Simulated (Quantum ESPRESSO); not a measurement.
# CaB₆: zone-centre modes as displacements

CaB₆ (space group Pm3̄m, No. 221); a = 4.131 Å. The arrows show how the atoms move in one of the vibrations at the zone centre; half a period later all arrows turn round. Modes computed with PBEsol in Quantum ESPRESSO by linear response (a plane-wave cutoff of 1034 eV and 8 × 8 × 8 k-points), at the computed lattice constants.

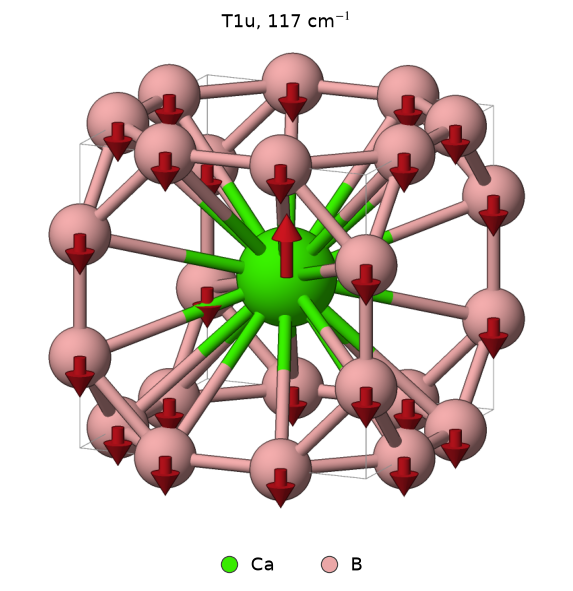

The T1u mode at 117 cm⁻¹ is threefold, so the motion can also point elsewhere; in it Ca has 62 % of the kinetic energy.

Wall times in the study that this comes from, which may hold more runs than are used here (PBEsol, CaB6, 7 atoms, k-mesh 8×8×8, cutoff 76 Ry), all on 4 MPI ranks of Arm Neoverse V1, shared host:

| program | run | wall time |
| --- | --- | --- |
| Quantum ESPRESSO's pw.x | SCF | 25 s |
| Quantum ESPRESSO's ph.x | phonons by linear response | 13 min |

Each time is that of one step. Some steps read the files of earlier runs, which need not all be listed here.

[This study's Quantum ESPRESSO runs used version 7.5.]
